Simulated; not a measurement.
# SnS2 (layers cut from the bulk crystal): converging the G0W0 gap

Aim: see how the G0W0 gap of SnS2 (layers cut from the bulk crystal) on PBE moves with empty bands and screening cutoff, and what each rung costs.

Program: an electronic-structure code. Level of theory: G0W0 on PBE, plane waves, PAW; PAW set soft_1. Results are calculated unless marked as measured.

**1. Starting point**

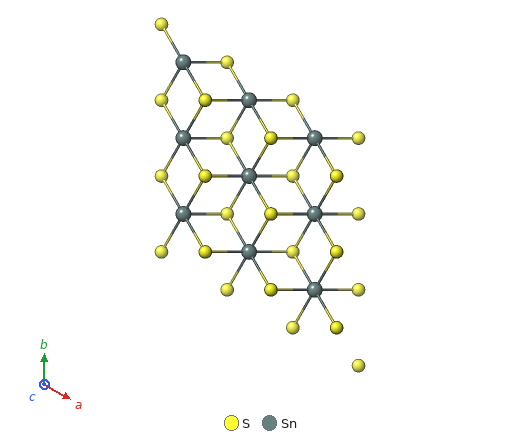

Start, viewed from above; sulfur yellow, tin teal. 3×3×1 cells are drawn. Bonds to atoms that aren't drawn are left out. Some periodic images of atoms are drawn too.

The cell holds 3 atoms: 2 S and 1 Sn. Cell: a = 3.667 Å, b = 3.667 Å, c = 29.100 Å, α = 90.0°, β = 90.0°, γ = 120.0°. It derives from SnS2. Vacuum lies along c.

The structure was relaxed with PBE-D3(BJ). The runs that relaxed it are not among those shown. The Coulomb interaction is cut off across the vacuum.

**2. 166 empty bands, screening to 36 eV**

Now the one-shot GW correction: screening in the RPA, then the self-energy of the levels asked for. This step takes PAW set soft_1 files.

File input.yaml:

```yaml
crystal:
  lattice:
    - [3.6673868508, 0.0, 0.0]
    - [-1.8336934254, 3.1760501783, 0.0]
    - [0.0, 0.0, 29.1]
  atoms:
    - { symbol: S, position: [0.0, 0.0, 0.4490439203] }
    - { symbol: Sn, position: [0.3333333333, 0.6666666667, 0.5] }
    - { symbol: S, position: [0.6666666667, 0.3333333333, 0.5509560797] }
  periodic: [true, true, false]
kpoints:
  mp_grid: { grid: [6, 6, 1] }
hamiltonian:
  xc: pbe
  pseudopotentials: { kind: paw, paw: { folder: soft_1 } }
scf:
  occupations: { method: fixed }
gw:
  n_empty_bands: 166
  ecut_chi: 36
  qp_bands: [v2, c2]
  qp_kpoints: band_edges
  screening: { model: contour_deformation }
```

The run is started by

```bash
$ dft run input.yaml --threads 4 --pin off --max-ram 17510MiB --backend cpu --events-out ev --progress --plain --runs-dir out
```

Numbers of over 12 decimals in the logs are rounded to 6 here.

The program printed:

```text
Engine: dft, aarch64-unknown-linux-gnu
Pseudopotentials: kind: paw
Pseudopotential: S, paw, valence charge 6, recommended cutoff 420 eV (normal), soft_1/S.paw
Pseudopotential: Sn, paw, valence charge 14, recommended cutoff 420 eV (normal), soft_1/Sn.paw
Functional definition: PBE
  parameter kappa = 0.804
  parameter beta = 0.066725
  exchange = pbe_x(kappa = kappa, mu = beta*pi^2/3)
  correlation = pbe_c(beta = beta)
Crystal: 3 atoms, lattice volume = 338.951 Å³
Basis set: ecut = 420 eV, 6577 PW (Γ)
Bands: 17, of which v1, the nominal top of the filled ones, is band 13 counted from 1 (12 counted from 0)
Symmetry: 12 space group operations
Space group: P-3m1 (ITA 164), of the structure as read, at distance tolerance 7.0e-5 Å
k-points: 7 of 36
Non-local potential: S, projectors of the file, l = 0: 2, l = 1: 2, l = 2: 1
Non-local potential: Sn, projectors of the file, l = 0: 2, l = 1: 2, l = 2: 2, l = 3: 1
PAW form: soft (Blöchl's): semilocal exchange-correlation on the pseudo side does not see the compensation charge
PAW one-centre angular grid: S, 110 points (default); XC on 64 Gauss nodes
PAW one-centre angular grid: Sn, 590 points (default); XC on 64 Gauss nodes
Initial density: superposition of atomic densities (neutral atoms: chi_scale 0, normalization atom)
Initial wavefunctions: pseudopotential atomic-orbital guess
Functional: x = pbe(κ = 0.804, μ = 0.219515), c = pbe(β = 0.066725)
SCF iter   1: F=—  HF=-7830.068905 eV  |F-HF|=—  |Δ(HF+E_count)|=         —  Δρ=1.82e-2  dr2=1.80e0  ethr=3.10e-3  ⟨swp⟩=8.1  Hψ=776  notcnv=0  defer=12
preconditioner: auto → none  [insulator: Δε(μ)=2.060 eV  Ē_g=15.621 eV  n_scr=16 (ndim 8)  ℏωp=10.3 eV  f_vac=0.760  ε∞_Penn≈1.4]
SCF iter   2: F=—  HF=-7829.627258 eV  |F-HF|=—  |Δ(HF+E_count)|=   4.42e-1  Δρ=8.58e-3  dr2=3.86e-1  ethr=3.10e-3  ⟨swp⟩=5.0  Hψ=398  notcnv=0  defer=12
SCF iter   3: F=—  HF=-7829.549398 eV  |F-HF|=—  |Δ(HF+E_count)|=   7.79e-2  Δρ=4.37e-3  dr2=6.51e-2  ethr=1.49e-3  ⟨swp⟩=4.7  Hψ=286  notcnv=0  defer=13
SCF iter   4: F=—  HF=-7829.543586 eV  |F-HF|=—  |Δ(HF+E_count)|=   5.81e-3  Δρ=1.79e-3  dr2=7.66e-3  ethr=2.50e-4  ⟨swp⟩=3.9  Hψ=275  notcnv=0  defer=13
SCF iter   5: F=—  HF=-7829.543471 eV  |F-HF|=—  |Δ(HF+E_count)|=   1.15e-4  Δρ=3.41e-4  dr2=2.56e-4  ethr=2.95e-5  ⟨swp⟩=3.9  Hψ=233  notcnv=0  defer=13
SCF iter   6: F=—  HF=-7829.543575 eV  |F-HF|=—  |Δ(HF+E_count)|=   1.05e-4  Δρ=5.98e-5  dr2=9.17e-6  ethr=9.83e-7  ⟨swp⟩=2.4  Hψ=230  notcnv=0  defer=13
SCF iter   7: F=—  HF=-7829.543580 eV  |F-HF|=—  |Δ(HF+E_count)|=   4.61e-6  Δρ=2.79e-5  dr2=2.39e-6  ethr=3.53e-8  ⟨swp⟩=3.1  Hψ=263  notcnv=0  defer=13
SCF iter   8: F=—  HF=-7829.543579 eV  |F-HF|=—  |Δ(HF+E_count)|=   1.28e-6  Δρ=1.11e-5  dr2=3.40e-7  ethr=9.18e-9  ⟨swp⟩=2.7  Hψ=241  notcnv=0  defer=13
SCF iter   9: F=-7829.543579 eV  HF=-7829.543579 eV  |F-HF|=1.95e-8  |Δ(HF+E_count)|=   2.12e-7  Δρ=2.45e-6  dr2=1.55e-8  ethr=3.85e-10  ⟨swp⟩=16.6  Hψ=927  notcnv=0
SCF 1 converged in 9 iterations: F = -7829.543579 eV  dr2 = 1.55e-8
  greatest PAW one-centre occupation: 0.993 electrons in one spin orbital (limit 2), on the Sn atom at site 1 (counted from 0), in its partial waves of l = 2
NSCF: frozen V_eff on 7 k-points
G₀W₀ screening: q 1/7
[... further progress lines ...]
SCF converged after 9 iterations
Free energy (F): -7829.543579 eV
Harris-Foulkes:  -7829.543579 eV  (|F-HF|=1.95e-8)
Internal energy: -7829.543579 eV  (E = F + TS)
E sigma→0 (E₀):  -7829.543579 eV
Fermi energy:    -6.771740 eV
--- Per-component energies (eV) ---
  E_band       = -458.769607
  E_kinetic    = 378.593924
  E_local      = -32648.024252  (includes V_loc(G=0)·N_el)
  E_nonlocal   = 214.304517
  E_hartree    = 16093.300211
  E_xc         = -302.097485
  E_vxc        = -243.751875  (∫ρ·V_xc dr)
  E_paw        = -5589.119695  (= ΣΔE_a)
  E_vpaw       = -346.501676  (= ΣTr[D̂ρ^β])
  E_aug_tail   = 0.000294  (compensation charges beyond the density's cutoff)
  E_ewald      = 14023.498908
  E_smearing   = -0.000000  (= −TS)
  E_closure    = -0.000000  (closes the sum)
  Σ components = -7829.543579   (vs F -7829.543579, Δ=0.00e0)
--- Band table (eV; the first three rows and the last of 7) ---
  k-point 0: bands = [... 9 lower, -7.2361, -7.2361, -6.8592, -6.8592, -4.3452, -2.9138, -1.3095, -1.3095]
  k-point 1: bands = [... 9 lower, -7.8816, -7.8324, -7.4891, -6.7717, -3.8238, -2.0773, -1.1115, -0.7349]
  k-point 2: bands = [... 9 lower, -8.7768, -8.6647, -7.2875, -6.9271, -4.6849, -1.8250, -0.5611, -0.1600]
  k-point 6: bands = [... 9 lower, -10.2936, -9.8849, -7.4112, -7.4112, -4.1057, -0.6362, -0.6362, 0.7747]
--- G₀W₀: contour deformation, 6 samples at zero and on the imaginary axis and 3 off it, 36 q-points, 166 empty bands' worth ---
  eigenvalues of the whole cell's RPA ε∞ on this k-mesh (on a slab, of 1 + 4πα/V) = 1.1576, 2.4946, 2.4946; static W/v taken at q = 0 is 0.588357
  bands read: the sum over 179 bands ends inside a degenerate multiplet in 1 slot, whose members it reads at an even weight; the widest, k=0: bands 179 to 180 (counted from 1) at 1/2 each
  gw.qp_kpoints: band_edges: 7 of 7 stored k-points solved, in 1 pass; an edge of the gap read off the rows below is read off those points alone
    ik  band        ε_KS         Σx   Σc(E_QP)       V_xc       Z   E_QP_lin       E_QP  E_QP is
     0    12     -6.8592   -18.2695     2.1314   -15.9110  0.7393    -7.0874    -7.0862  root
     0    13     -6.8592   -18.2695     2.1314   -15.9110  0.7393    -7.0874    -7.0862  root
     0    14     -4.3452   -11.2678    -2.6917   -15.0476  0.7810    -3.2338    -3.2572  root
     0    15     -2.9138    -7.9456    -3.4424   -12.3070  0.7876    -1.9772    -1.9949  root
     1    12     -7.4891   -17.4302     2.7000   -14.2977  0.7238    -7.9276    -7.9216  root
     1    13     -6.7717   -18.2116     2.1412   -15.8435  0.7402    -6.9998    -6.9987  root
     1    14     -3.8238   -11.7482    -2.8670   -15.8487  0.7616    -2.5488    -2.5903  root
     1    15     -2.0773    -7.8065    -3.4937   -12.2598  0.7787    -1.1002    -1.1177  root
     2    12     -7.2875   -17.8029     2.6128   -14.7890  0.7270    -7.6934    -7.6885  root
     2    13     -6.9271   -18.1478     2.2042   -15.6791  0.7373    -7.1933    -7.1916  root
     2    14     -4.6849   -10.6650    -2.7214   -14.5067  0.7697    -3.5376    -3.5647  root
     2    15     -1.8250    -7.7583    -3.5423   -12.2725  0.7821    -0.8290    -0.8532  root
     3    12     -7.2731   -17.8551     2.5653   -14.8894  0.7270    -7.6784    -7.6735  root
     3    13     -7.0262   -18.1363     2.2432   -15.6111  0.7354    -7.3103    -7.3083  root
     3    14     -5.1956   -10.5563    -2.5609   -14.1808  0.7726    -4.1104    -4.1320  root
     3    15     -1.9858    -7.5351    -3.5250   -12.0142  0.7730    -1.0258    -1.0317  root
     4    12     -7.5685   -17.4085     2.3252   -14.7282  0.7269    -7.9275    -7.9235  root
     4    13     -7.1046   -17.8271     2.4812   -14.9821  0.7323    -7.4721    -7.4684  root
     4    14     -3.8779   -11.7383    -2.8889   -15.8848  0.7553    -2.5728    -2.6203  root
     4    15     -1.1872    -7.7210    -3.7153   -12.5096  0.7927    -0.0682    -0.1139  root
     5    12     -7.6080   -17.4732     2.4598   -14.6300  0.7230    -7.9964    -7.9914  root
     5    13     -7.1241   -17.9483     2.4887   -15.0942  0.7303    -7.4931    -7.4894  root
     5    14     -4.3365   -11.2733    -2.7343   -15.1984  0.7609    -3.1095    -3.1457  root
     5    15     -1.0253    -7.7624    -3.6769   -12.4942  0.7802     0.0638     0.0295  root
     6    12     -7.4112   -17.7217     2.5475   -14.7849  0.7245    -7.8051    -7.8004  root
     6    13     -7.4112   -17.7217     2.5475   -14.7849  0.7245    -7.8051    -7.8004  root
     6    14     -4.1057   -11.1434    -2.8738   -15.2348  0.7567    -2.8459    -2.8881  root
     6    15     -0.6362    -7.7874    -3.7636   -12.6441  0.7758     0.5021     0.4569  root
```

Run time: 24 s. Hardware: 4 threads of Arm Neoverse V1, shared host; peak memory 1 GiB; 90 s of CPU time.

Reading the cycles: dr2 is the Hartree energy of the density residual (eV), the measure of convergence; HF is the Harris–Foulkes estimate of the energy, which meets the free energy F at convergence.

This step gave:

```
bands summed                                 : 179
plane waves in the screening matrix          : 155
q-points in the mesh                         : 36
G0W0 gap on the mesh                         : 2.867 eV
k of the valence top                         : 0, 0.1667, 0
k of the conduction bottom                   : 0, -0.5, 0
starting gap on the mesh                     : 1.576 eV
Z at the valence top                         : 0.7402
Z at the conduction bottom                   : 0.7726
least direct G0W0 gap on the computed points : 3.176 eV
```

The gap on the mesh goes from 1.58 eV to 2.87 eV, a correction of +1.29 eV. Between the two edge states, bare exchange in place of the xc potential would open the gap by 5.99 eV, and correlation takes back 4.70 eV.

**3. 403 empty bands, screening to 65 eV**

Another rung: the empty bands reach about as high as the screening cutoff, so the two stay in balance.

Changes to input.yaml since step 2:

```diff
@@ -17,5 +17,6 @@
   occupations: { method: fixed }
+  convergence: { dr2_threshold: 1.0e-10 }
 gw:
-  n_empty_bands: 166
-  ecut_chi: 36
+  n_empty_bands: 403
+  ecut_chi: 65.0
   qp_bands: [v2, c2]
```

The program printed:

```text
[...]
Crystal: 3 atoms, lattice volume = 338.951 Å³
Basis set: ecut = 420 eV, 6577 PW (Γ)
Bands: 17, of which v1, the nominal top of the filled ones, is band 13 counted from 1 (12 counted from 0)
Symmetry: 12 space group operations
[...]
k-points: 7 of 36
[...]
SCF iter   1: F=—  HF=-7830.068905 eV  |F-HF|=—  |Δ(HF+E_count)|=         —  Δρ=1.82e-2  dr2=1.80e0  ethr=3.10e-3  ⟨swp⟩=8.1  Hψ=776  notcnv=0  defer=12
[...]
SCF iter  11: F=-7829.543579 eV  HF=-7829.543579 eV  |F-HF|=1.55e-11  |Δ(HF+E_count)|=  6.47e-10  Δρ=4.14e-8  dr2=3.25e-12  ethr=1.00e-12  ⟨swp⟩=17.7  Hψ=983  notcnv=0
SCF 1 converged in 11 iterations: F = -7829.543579 eV  dr2 = 3.25e-12
[...]
NSCF: frozen V_eff on 7 k-points
G₀W₀ screening: q 1/7
[... further progress lines ...]
SCF converged after 11 iterations
Free energy (F): -7829.543579 eV
[...]
Internal energy: -7829.543579 eV  (E = F + TS)
E sigma→0 (E₀):  -7829.543579 eV
Fermi energy:    -6.771825 eV
[...]
--- Band table (eV; the first three rows and the last of 7) ---
  k-point 0: bands = [... 9 lower, -7.2362, -7.2362, -6.8593, -6.8593, -4.3453, -2.9139, -1.3096, -1.3096]
  k-point 1: bands = [... 9 lower, -7.8817, -7.8325, -7.4892, -6.7718, -3.8239, -2.0774, -1.1115, -0.7350]
  k-point 2: bands = [... 9 lower, -8.7769, -8.6648, -7.2876, -6.9272, -4.6850, -1.8251, -0.5612, -0.1601]
  k-point 6: bands = [... 9 lower, -10.2937, -9.8850, -7.4113, -7.4113, -4.1058, -0.6363, -0.6363, 0.7746]
[...]
0    12     -6.8593   -18.2695     1.8670   -15.9110  0.7312    -7.3567    -7.3507  root
     0    13     -6.8593   -18.2695     1.8670   -15.9110  0.7312    -7.3567    -7.3507  root
     0    14     -4.3453   -11.2679    -2.9670   -15.0476  0.7749    -3.5211    -3.5326  root
     0    15     -2.9139    -7.9457    -3.6648   -12.3070  0.7842    -2.2079    -2.2173  root
     1    12     -7.4892   -17.4302     2.4625   -14.2977  0.7187    -8.1743    -8.1592  root
     1    13     -6.7718   -18.2116     1.8726   -15.8435  0.7322    -7.2732    -7.2674  root
     1    14     -3.8239   -11.7482    -3.1909   -15.8487  0.7549    -2.8940    -2.9143  root
     1    15     -2.0774    -7.8066    -3.7336   -12.2598  0.7753    -1.3480    -1.3577  root
[...]
6    12     -7.4113   -17.7217     2.3163   -14.7849  0.7184    -8.0445    -8.0318  root
     6    13     -7.4113   -17.7217     2.3163   -14.7849  0.7184    -8.0445    -8.0318  root
     6    14     -4.1058   -11.1434    -3.1787   -15.2349  0.7506    -3.1724    -3.1931  root
     6    15     -0.6363    -7.7874    -4.0203   -12.6442  0.7714     0.2227     0.2002  root
```

Wall time 1.7 min (4 threads); peak memory 2.3 GiB; 6.5 min of CPU time.

Numbers from this step:

- bands summed: 416
- plane waves in the screening matrix: 429
- q-points in the mesh: 36
- G0W0 gap on the mesh: 2.853 eV
- k of the valence top: 0, 0.1667, 0
- k of the conduction bottom: 0, -0.5, 0
- starting gap on the mesh: 1.576 eV
- Z at the valence top: 0.7322
- Z at the conduction bottom: 0.7674
- least direct G0W0 gap on the computed points: 3.146 eV

Against the run with 6×6×1 mesh, 166 empty bands, screening to 36 eV, PAW set soft_1 files, the gap moves by −0.014 eV.

**4. The runs together**

Times are wall times on 4 threads of Arm Neoverse V1, shared host, good to a factor of about two.

| mesh | files | frequency | bands summed | cutoff (eV) | start (eV) | G0W0 (eV) | time | host memory (GiB) |
| --- | --- | --- | --- | --- | --- | --- | --- | --- |
| 6×6×1 | PAW set soft_1 | contour deformation | 179 | 36 | 1.576 | 2.867 | 24 s | 1.0 |
| 6×6×1 | PAW set soft_1 | contour deformation | 416 | 65 | 1.576 | 2.853 | 1.7 min | 2.3 |

The parts of the quasiparticle energy at the two band edges (eV; QP = start + Σx + Σc − Vxc):

| run | edge | start | Σx | Σc | Vxc | Z | QP |
| --- | --- | --- | --- | --- | --- | --- | --- |
| 179 bands | valence top | -6.77 | -18.21 | 2.14 | -15.84 | 0.74 | -7.00 |
| 179 bands | conduction bottom | -5.20 | -10.56 | -2.56 | -14.18 | 0.77 | -4.13 |
| 416 bands | valence top | -6.77 | -18.21 | 1.87 | -15.84 | 0.73 | -7.27 |
| 416 bands | conduction bottom | -5.20 | -10.56 | -2.84 | -14.18 | 0.77 | -4.41 |

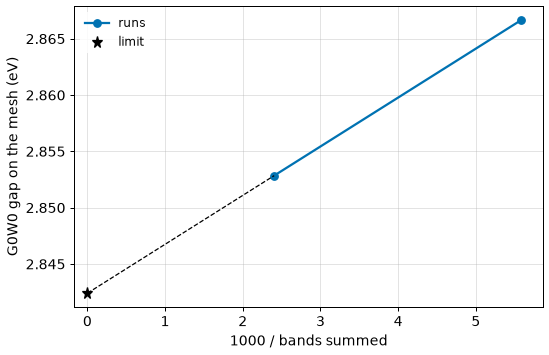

The gap against one over the number of bands; the dashed line carries the two highest rungs to the limit.

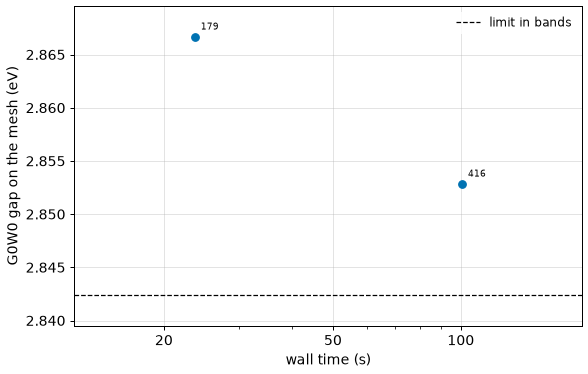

Result against wall time.

**5. What came out**

```yaml
179_bands_36_ev: 2.867 eV
416_bands_65_ev: 2.853 eV
estimated_limit_in_bands_and_cutoff: 2.84 eV
mesh_and_start: 6×6×1, PBE
```

In words: A line in one over the bands through the two rungs gives 2.84 eV, −0.01 eV from the top rung; with two points alone it is an unchecked estimate. The rungs stand 0.02 eV (179 bands) and 0.01 eV (416 bands) from it. From 179 to 416 bands the gap moves by −0.01 eV while the time grows 4.3-fold. Σc changes by −0.27 eV at the valence top and −0.28 eV at the conduction bottom, so the levels themselves move more than the gap between them. The mesh in the plane is coarse for a sheet; gap and any exciton binding can still move on denser ones. The many-body steps are scalar-relativistic: spin-orbit coupling is not in them.

[Paths, hosts, dates, memory and timing lines, banners, echoed tables and standing remarks are left out of the program output.]

[Logs are printed without paths, hosts, clocks, repeated set-up lines and the standing remarks that a program may print on its own settings, such as how far it seeks lower states.]

[Runs of the session that timed out or met a known fault of the program may be left out.]

[Cells called generated may have been cut or substituted from an entry of the Crystallography Open Database or the Materials Project.]

[Hosts, paths, dates, database ids (printed as entryN), source tags and the programs' standing remarks are cut or masked in the printed files.]
